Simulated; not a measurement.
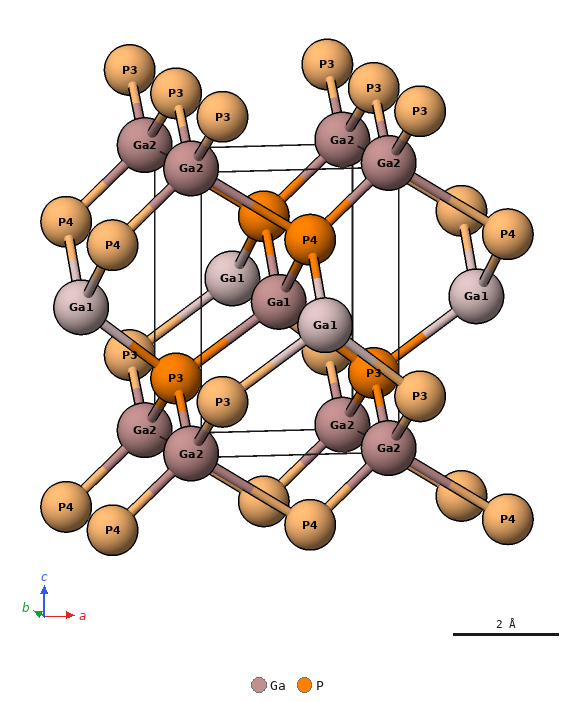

The structure as given in the input (ball-and-stick view of the cell of the calculation, seen slightly off an axis; neighbours outside the cell are drawn fainter; atoms are numbered from 1 in the order of the input). An atom can appear more than once, as a periodic image.

## Geometry relaxation, with input and output: GaP (part 1 of 2)

The run: geometry relaxation of GaP (P1, 4 atoms in the cell). Method and program: DFT PBE, scalar-relativistic, plane waves, PAW, no spin polarisation.

The structure derives from an entry of the Crystallography Open Database. It belongs to a series of runs on one base structure; here: all atoms moved at random, sigma 0.1 A a component; relaxed back. Figures and captions count atoms from 1; the log counts them from 0 in places.

### Input
```yaml
crystal:
  lattice:
    - [0.0, -2.7525368146, -2.7525368146]
    - [0.0, 2.7525368146, -2.7525368146]
    - [5.5050736293, 0.0, 0.0]
  atoms:
    - { symbol: Ga, position: [0.5048416152, 0.4795893322, 0.496995392] }
    - { symbol: Ga, position: [-0.0492324196, 0.0088489034, 0.0141036659] }
    - { symbol: P, position: [-0.0050899811, 0.5197351258, 0.2347854001] }
    - { symbol: P, position: [0.5494807855, -0.0081733615, 0.754115542] }
basis:
  ecutwfc: 420
kpoints:
  mp_grid: { grid: [6, 6, 4] }
hamiltonian:
  xc: pbe
scf:
  occupations: { method: gaussian, width: 0.05 }
output:
  forces: true
  stress: true
  eigenvalues: true
relax:
  adjacent_minimum: "off"
  f_tol: 0.01
  max_steps: 80
  cell: { stress_tol: 0.1 }
```

Hardware: 2 threads of Arm Neoverse V2, 24 GiB of memory available, shared host.

Command:
```bash
dft run input.yaml --threads 2 --pin off --max-ram 5120MiB --backend cpu --events-out ev --progress --plain --runs-dir out
```

### Log
```
Engine: dft, aarch64-unknown-linux-gnu
Pseudopotentials: kind: paw
Pseudopotential: Ga, paw, valence charge 13, recommended cutoff 420 eV (normal), Ga.paw
Pseudopotential: P, paw, valence charge 5, recommended cutoff 420 eV (normal), P.paw
Functional definition: PBE
  parameter kappa = 0.804
  parameter beta = 0.06672455060314922
  exchange = pbe_x(kappa = kappa, mu = beta*pi^2/3)
  correlation = pbe_c(beta = beta)
Crystal: 4 atoms, lattice volume = 83.418 Å³
Basis set: ecut = 420 eV, 1659 PW (Γ), exchange–correlation on 54×54×80 points (8 copies of the dense FFT grid, shifted against one another)
Bands: 22, of which v1, the nominal top of the filled ones, is band 18 counted from 1 (17 counted from 0)
Symmetry: 1 space group operations
Space group: P1 (ITA 1), of the structure as read, at distance tolerance 4.4e-5 Å
k-points: 76 of 144 (time reversal used)
Non-local potential: Ga, projectors of the file, l = 0: 2, l = 1: 2, l = 2: 3, l = 3: 1
Non-local potential: P, projectors of the file, l = 0: 2, l = 1: 2, l = 2: 2
PAW form: soft (Blöchl's): semilocal exchange-correlation on the pseudo side does not see the compensation charge
PAW one-centre angular grid: Ga, 590 points (default); XC on 64 Gauss nodes
PAW one-centre angular grid: P, 110 points (default); XC on 64 Gauss nodes
Initial density: superposition of atomic densities (neutral atoms: chi_scale 0, normalization atom), corrected by the library's trained network
Initial wavefunctions: pseudopotential atomic-orbital guess
Functional: x = pbe(κ = 0.804, μ = 0.2195149727645171), c = pbe(β = 0.06672455060314922)
SCF iter   1: F=—  HF=-9078.397508 eV  |F-HF|=—  |Δ(HF+E_count)|=         —  Δρ=1.21e-3  dr2=1.70e-3  ethr=1.77e-3  ⟨swp⟩=6.4  Hψ=8380  notcnv=0
preconditioner: auto → Resta (q_TF=auto, 2.372 Å⁻¹)  ε∞=4.1  [insulator: Δε(μ)=0.906 eV  Ē_g=13.790 eV  σ=0.050 eV  W_gap=1.00  n_scr=20 (ndim 8)  ℏωp=24.4 eV  f_vac=0.013  D(μ)=0.00/eV (n_scr^D=0)  ε∞_Penn≈4.1]
SCF iter   2: F=—  HF=-9078.397291 eV  |F-HF|=—  |Δ(HF+E_count)|=   2.17e-4  Δρ=6.26e-4  dr2=4.13e-4  ethr=4.71e-6  ⟨swp⟩=3.0  Hψ=3990  notcnv=0
SCF iter   3: F=—  HF=-9078.397383 eV  |F-HF|=—  |Δ(HF+E_count)|=   9.19e-5  Δρ=2.65e-4  dr2=5.50e-5  ethr=1.15e-6  ⟨swp⟩=2.0  Hψ=3050  notcnv=0
SCF iter   4: F=—  HF=-9078.397371 eV  |F-HF|=—  |Δ(HF+E_count)|=   1.21e-5  Δρ=9.91e-5  dr2=1.30e-5  ethr=1.53e-7  ⟨swp⟩=2.0  Hψ=3068  notcnv=0
SCF iter   5: F=—  HF=-9078.397381 eV  |F-HF|=—  |Δ(HF+E_count)|=   1.03e-5  Δρ=3.51e-5  dr2=1.10e-6  ethr=3.62e-8  ⟨swp⟩=2.1  Hψ=2369  notcnv=0
SCF iter   6: F=-9078.397383 eV  HF=-9078.397383 eV  |F-HF|=1.16e-7  |Δ(HF+E_count)|=   1.92e-6  Δρ=9.58e-6  dr2=6.32e-8  ethr=2.78e-10  ⟨swp⟩=4.9  Hψ=9002  notcnv=0
SCF 1 converged in 6 iterations: F = -9078.397383 eV  dr2 = 6.32e-8
  greatest PAW one-centre occupation: 0.994 electrons in one spin orbital (limit 2), on the Ga atom at site 0 (counted from 0), in its partial waves of l = 2
relax step   1: F+E_penalty+E_count = -9078.39738305 eV  Δ(F+E_penalty+E_count) = +0.000e0 eV  max|allowed force component| = 2.468e0 eV/Å  Δτ_max = 0.0000 Å  P = +2.962 GPa  Ω = 83.418 Å³  (6 SCF iters, dr2 threshold 1.00e-7 eV, accepted)
Crystal: 4 atoms, lattice volume = 82.287 Å³
Basis set: ecut = 420 eV, 1617 PW (Γ), exchange–correlation on 54×54×80 points (8 copies of the dense FFT grid, shifted against one another)
Initial density: handed on by an earlier stage of this run
Initial wavefunctions: those handed on with the density
iter 1 solved again at ethr=2.68e-4 eV; its pass at ethr=3.10e-3 eV (dr2=9.65e-2 eV) is discarded
SCF iter   1: F=—  HF=-9079.048506 eV  |F-HF|=—  |Δ(HF+E_count)|=         —  Δρ=1.28e-2  dr2=9.78e-2  ethr=2.68e-4  ⟨swp⟩=1.8  Hψ=10911  notcnv=0
preconditioner: auto → Resta (q_TF=auto, 2.377 Å⁻¹)  ε∞=4.1  [insulator: Δε(μ)=1.391 eV  Ē_g=13.908 eV  σ=0.050 eV  W_gap=1.00  n_scr=20 (ndim 8)  ℏωp=24.6 eV  f_vac=0.007  D(μ)=0.00/eV (n_scr^D=0)  ε∞_Penn≈4.1]
SCF iter   2: F=—  HF=-9079.032470 eV  |F-HF|=—  |Δ(HF+E_count)|=   1.60e-2  Δρ=6.64e-3  dr2=2.48e-2  ethr=2.68e-4  ⟨swp⟩=2.9  Hψ=2456  notcnv=0
SCF iter   3: F=—  HF=-9079.030065 eV  |F-HF|=—  |Δ(HF+E_count)|=   2.41e-3  Δρ=1.14e-3  dr2=1.03e-3  ethr=6.88e-5  ⟨swp⟩=2.1  Hψ=3284  notcnv=0
SCF iter   4: F=—  HF=-9079.029864 eV  |F-HF|=—  |Δ(HF+E_count)|=   2.00e-4  Δρ=6.17e-4  dr2=2.42e-4  ethr=2.87e-6  ⟨swp⟩=2.0  Hψ=3052  notcnv=0
SCF iter   5: F=—  HF=-9079.029789 eV  |F-HF|=—  |Δ(HF+E_count)|=   7.55e-5  Δρ=1.79e-4  dr2=2.95e-5  ethr=6.73e-7  ⟨swp⟩=2.0  Hψ=3031  notcnv=0
SCF iter   6: F=—  HF=-9079.029807 eV  |F-HF|=—  |Δ(HF+E_count)|=   1.78e-5  Δρ=5.19e-5  dr2=2.92e-6  ethr=8.18e-8  ⟨swp⟩=2.1  Hψ=2332  notcnv=0
SCF iter   7: F=-9079.029810 eV  HF=-9079.029810 eV  |F-HF|=1.20e-7  |Δ(HF+E_count)|=   3.59e-6  Δρ=1.72e-5  dr2=2.04e-7  ethr=1.11e-9  ⟨swp⟩=8.2  Hψ=9462  notcnv=0
SCF 2 converged in 7 iterations: F = -9079.029810 eV  dr2 = 2.04e-7
  greatest PAW one-centre occupation: 0.994 electrons in one spin orbital (limit 2), on the Ga atom at site 1 (counted from 0), in its partial waves of l = 2
relax step   2: F+E_penalty+E_count = -9079.02981032 eV  Δ(F+E_penalty+E_count) = -6.324e-1 eV  max|allowed force component| = 7.594e-1 eV/Å  Δτ_max = 0.1992 Å  P = +1.419 GPa  Ω = 82.287 Å³  energy of the carried Pulay correction = +2.718e-4 eV  (7 SCF iters, dr2 threshold 4.00e-7 eV, accepted)
Crystal: 4 atoms, lattice volume = 83.231 Å³
iter 1 solved again at ethr=5.13e-5 eV; its pass at ethr=3.10e-3 eV (dr2=1.85e-2 eV) is discarded
SCF iter   1: F=—  HF=-9079.110449 eV  |F-HF|=—  |Δ(HF+E_count)|=         —  Δρ=7.11e-3  dr2=1.82e-2  ethr=5.13e-5  ⟨swp⟩=2.0  Hψ=10516  notcnv=0
preconditioner: auto → Resta (q_TF=auto, 2.373 Å⁻¹)  ε∞=4.1  [insulator: Δε(μ)=1.550 eV  Ē_g=13.841 eV  σ=0.050 eV  W_gap=1.00  n_scr=20 (ndim 8)  ℏωp=24.4 eV  f_vac=0.012  D(μ)=0.00/eV (n_scr^D=0)  ε∞_Penn≈4.1]
SCF iter   2: F=—  HF=-9079.107852 eV  |F-HF|=—  |Δ(HF+E_count)|=   2.60e-3  Δρ=3.53e-3  dr2=4.31e-3  ethr=5.05e-5  ⟨swp⟩=2.9  Hψ=3103  notcnv=0
SCF iter   3: F=—  HF=-9079.107874 eV  |F-HF|=—  |Δ(HF+E_count)|=   2.22e-5  Δρ=4.57e-4  dr2=1.30e-4  ethr=1.20e-5  ⟨swp⟩=2.2  Hψ=3192  notcnv=0
SCF iter   4: F=—  HF=-9079.107875 eV  |F-HF|=—  |Δ(HF+E_count)|=   9.79e-7  Δρ=2.54e-4  dr2=3.78e-5  ethr=3.62e-7  ⟨swp⟩=2.0  Hψ=3040  notcnv=0
SCF iter   5: F=—  HF=-9079.107855 eV  |F-HF|=—  |Δ(HF+E_count)|=   1.97e-5  Δρ=9.45e-5  dr2=6.21e-6  ethr=1.05e-7  ⟨swp⟩=2.6  Hψ=2893  notcnv=0
SCF iter   6: F=—  HF=-9079.107854 eV  |F-HF|=—  |Δ(HF+E_count)|=   1.31e-6  Δρ=2.39e-5  dr2=4.85e-7  ethr=1.72e-8  ⟨swp⟩=2.0  Hψ=3040  notcnv=0
SCF iter   7: F=-9079.107854 eV  HF=-9079.107854 eV  |F-HF|=3.52e-8  |Δ(HF+E_count)|=   1.30e-7  Δρ=6.25e-6  dr2=3.40e-8  ethr=1.11e-9  ⟨swp⟩=7.1  Hψ=8117  notcnv=0
SCF 3 converged in 7 iterations: F = -9079.107854 eV  dr2 = 3.40e-8
relax step   3: F+E_penalty+E_count = -9079.10785420 eV  Δ(F+E_penalty+E_count) = -7.804e-2 eV  max|allowed force component| = 8.380e-3 eV/Å  Δτ_max = 0.0860 Å  P = +0.220 GPa  Ω = 83.231 Å³  energy of the carried Pulay correction = +4.461e-5 eV  (7 SCF iters, dr2 threshold 4.00e-7 eV, accepted)
Crystal: 4 atoms, lattice volume = 83.459 Å³
iter 1 solved again at ethr=2.29e-7 eV; its pass at ethr=3.10e-3 eV (dr2=8.24e-5 eV) is discarded
SCF iter   1: F=—  HF=-9079.108522 eV  |F-HF|=—  |Δ(HF+E_count)|=         —  Δρ=4.29e-4  dr2=1.17e-4  ethr=2.29e-7  ⟨swp⟩=3.1  Hψ=9953  notcnv=0
preconditioner: auto → Resta (q_TF=auto, 2.372 Å⁻¹)  ε∞=4.1  [insulator: Δε(μ)=1.571 eV  Ē_g=13.813 eV  σ=0.050 eV  W_gap=1.00  n_scr=20 (ndim 8)  ℏωp=24.4 eV  f_vac=0.011  D(μ)=0.00/eV (n_scr^D=0)  ε∞_Penn≈4.1]
SCF iter   2: F=—  HF=-9079.108492 eV  |F-HF|=—  |Δ(HF+E_count)|=   2.95e-5  Δρ=2.29e-4  dr2=3.48e-5  ethr=2.29e-7  ⟨swp⟩=2.6  Hψ=2238  notcnv=0
SCF iter   3: F=—  HF=-9079.108485 eV  |F-HF|=—  |Δ(HF+E_count)|=   7.14e-6  Δρ=2.99e-5  dr2=7.75e-7  ethr=9.68e-8  ⟨swp⟩=2.0  Hψ=2321  notcnv=0
SCF iter   4: F=—  HF=-9079.108485 eV  |F-HF|=—  |Δ(HF+E_count)|=   1.34e-7  Δρ=1.96e-5  dr2=2.86e-7  ethr=1.11e-9  ⟨swp⟩=7.2  Hψ=8405  notcnv=0
SCF iter   5: F=-9079.108485 eV  HF=-9079.108485 eV  |F-HF|=2.70e-8  |Δ(HF+E_count)|=   1.13e-7  Δρ=6.18e-6  dr2=3.94e-8  ethr=7.95e-10  ⟨swp⟩=4.3  Hψ=6359  notcnv=0
SCF 4 converged in 5 iterations: F = -9079.108485 eV  dr2 = 3.94e-8
relax step   4: F+E_penalty+E_count = -9079.10848521 eV  Δ(F+E_penalty+E_count) = -6.310e-4 eV  max|allowed force component| = 7.427e-4 eV/Å  Δτ_max = 0.0040 Å  P = +0.007 GPa  Ω = 83.459 Å³  energy of the carried Pulay correction = -9.908e-6 eV  (5 SCF iters, dr2 threshold 4.00e-7 eV, accepted)
Initial wavefunctions: pseudopotential atomic-orbital guess (no wavefunctions were taken with the density)
iter 1 solved again at ethr=6.72e-7 eV; its pass at ethr=3.10e-3 eV (dr2=2.42e-4 eV) is discarded
SCF iter   1: F=—  HF=-9079.108259 eV  |F-HF|=—  |Δ(HF+E_count)|=         —  Δρ=1.12e-4  dr2=2.50e-7  ethr=6.72e-7  ⟨swp⟩=3.7  Hψ=13104  notcnv=0
eigensolver tolerance schedule: the retry pair's looser diagonalisation over-reported the residual by 966.75 of it (diagonalisation noise at 0.27 of the residual, at the tolerance the schedule requests for it); recorded, not acted on — ethr = c·dr2/N_el stays at c = 1.0e-1
preconditioner: auto → Resta (q_TF=auto, 2.372 Å⁻¹)  ε∞=4.1  [insulator: Δε(μ)=1.573 eV  Ē_g=13.813 eV  σ=0.050 eV  W_gap=1.00  n_scr=20 (ndim 8)  ℏωp=24.4 eV  f_vac=0.010  D(μ)=0.00/eV (n_scr^D=0)  ε∞_Penn≈4.1]
SCF iter   2: F=—  HF=-9079.108419 eV  |F-HF|=—  |Δ(HF+E_count)|=   1.60e-4  Δρ=5.66e-5  dr2=7.19e-8  ethr=6.94e-10  ⟨swp⟩=2.5  Hψ=2653  notcnv=0
SCF iter   3: F=—  HF=-9079.108475 eV  |F-HF|=—  |Δ(HF+E_count)|=   5.64e-5  Δρ=5.16e-6  dr2=9.68e-9  ethr=2.00e-10  ⟨swp⟩=2.0  Hψ=3046  notcnv=0
SCF iter   4: F=—  HF=-9079.108475 eV  |F-HF|=—  |Δ(HF+E_count)|=   2.24e-7  Δρ=1.77e-6  dr2=1.50e-9  ethr=2.69e-11  ⟨swp⟩=2.0  Hψ=3037  notcnv=0
SCF iter   5: F=—  HF=-9079.108475 eV  |F-HF|=—  |Δ(HF+E_count)|=   3.67e-8  Δρ=4.37e-7  dr2=2.15e-10  ethr=4.18e-12  ⟨swp⟩=2.0  Hψ=2288  notcnv=0
SCF iter   6: F=-9079.108475 eV  HF=-9079.108475 eV  |F-HF|=0.00e0  |Δ(HF+E_count)|=   1.10e-9  Δρ=1.28e-7  dr2=1.61e-11  ethr=1.00e-12  ⟨swp⟩=6.2  Hψ=6829  notcnv=0
SCF 5 converged in 6 iterations: F = -9079.108475 eV  dr2 = 1.61e-11
relax step   5: F+E_penalty+E_count = -9079.10847527 eV  Δ(F+E_penalty+E_count) = +9.943e-6 eV  max|allowed force component| = 7.515e-4 eV/Å  Δτ_max = 0.0000 Å  P = +0.008 GPa  Ω = 83.459 Å³  stress off target by 1.84e-2 GPa  SCF on the basis re-selected at this cell (its energy is not comparable with the rows above)  (6 SCF iters)
```

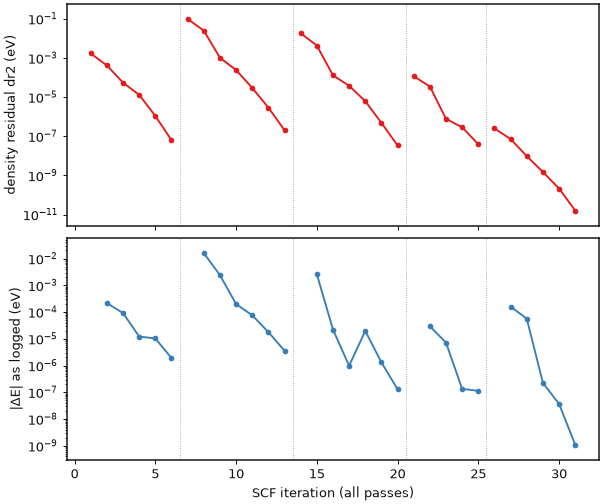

Convergence of the self-consistent field: density residual dr2 and size of the energy change against the SCF iteration. The dotted lines part the SCF passes of the relaxation: geometry steps, rejected trials and re-solves on a re-selected basis. The 5 passes take 5 to 7 iterations each, 31 in all.

Run time: the PBE cell relaxation behind this (4 atoms in its input) took 44 s (wall time) on 2 threads of Arm Neoverse V2. The machine was shared, so the time is rough. The program was a development build.
